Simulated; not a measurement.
Consider KMgF3 (Pm-3m), space group Pm-3m.

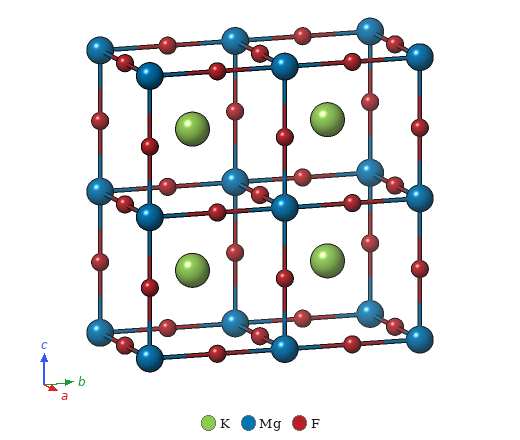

The structure (potassium green, magnesium blue, fluorine red). 1×2×2 cells are drawn. Some periodic images of atoms are drawn too.

```xyz
5
Lattice="3.9922 0.0000 0.0000 0.0000 3.9922 0.0000 0.0000 0.0000 3.9922" Properties=species:S:1:pos:R:3 pbc="T T T"
K     1.9961    1.9961    1.9961
Mg    0.0000    0.0000    0.0000
F     1.9961    0.0000    0.0000
F     0.0000    1.9961    0.0000
F     0.0000    0.0000    1.9961
```

Level of theory: DFT PBEsol, scalar-relativistic, plane waves, PAW; PAW set soft_1. Run with cutoff 420 eV, 8×8×8 k-mesh, 4×4×4 q-mesh, fixed occupations, PAW set soft 1. The PAW files were made for PBE and serve the other functionals too.

Phonopy on the run's constants, 15x15x15 mesh, Gaussian sigma 4.2 cm-1. Interpolated from a 4×4×4 q mesh.

Question: What does the calculation give for the partial phonon density of states against wavenumber?

The top quarter of the spectrum is 61 % motion of F, the lightest element. Distinct peaks of the partial phonon density of states (F) stand at 141, 163, 186, 267 and 455 cm⁻¹; the one at 141 cm⁻¹ is strongest.

The partial phonon density of states has structure finer than the step of the table below, so its rows give means over 50 cm⁻¹, whole bins alone (the curve runs from -10 to 576 cm⁻¹). Peaks (cm⁻¹: height): F 108.0: 0.0288, 141.2: 0.0517, 163.4: 0.0357, 185.5: 0.0404, 266.7: 0.0341, 340.4: 0.0247, 454.8: 0.0298; K 115.4: 0.0577, 133.9: 0.0944; Mg 137.5: 0.00655, 270.3: 0.0126, 406.8: 0.0216, 454.8: 0.0151, 506.4: 0.00664.

Partial phonon density of states against wavenumber; means over each step; values in 1/cm⁻¹/cell:

```csv
wavenumber (cm⁻¹),F,K,Mg
50,0.00122,0.00115,4.9e-4
100,0.0170,0.0228,0.00190
150,0.0345,0.0332,0.00337
200,0.0325,0.00144,0.00322
250,0.0285,9.4e-5,0.00737
300,0.0130,4.0e-4,0.00813
350,0.0132,2.6e-4,0.00461
400,0.0111,3.0e-4,0.0152
450,0.0152,4.9e-5,0.00999
500,0.0116,1.3e-4,0.00416
550,0.00216,5.1e-5,0.00155
```

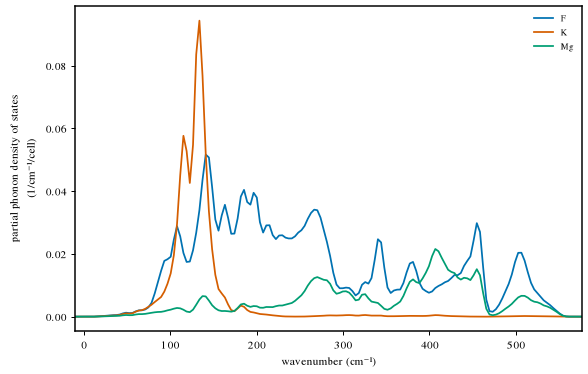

Partial phonon density of states against wavenumber.

Cost of the run (DFPT phonons, PBEsol, KMgF3, 5 atoms, k-mesh 8×8×8, cutoff 420 eV, q-mesh 4×4×4): 12 min of wall time on 4 threads of Arm Neoverse V1, shared host.

[Logs are printed without paths, hosts, clocks, repeated set-up lines and the standing remarks that a program may print on its own settings, such as how far it seeks lower states.]

[Hosts, paths, dates, database ids (printed as entryN), source tags and the programs' standing remarks are cut or masked in the printed files.]
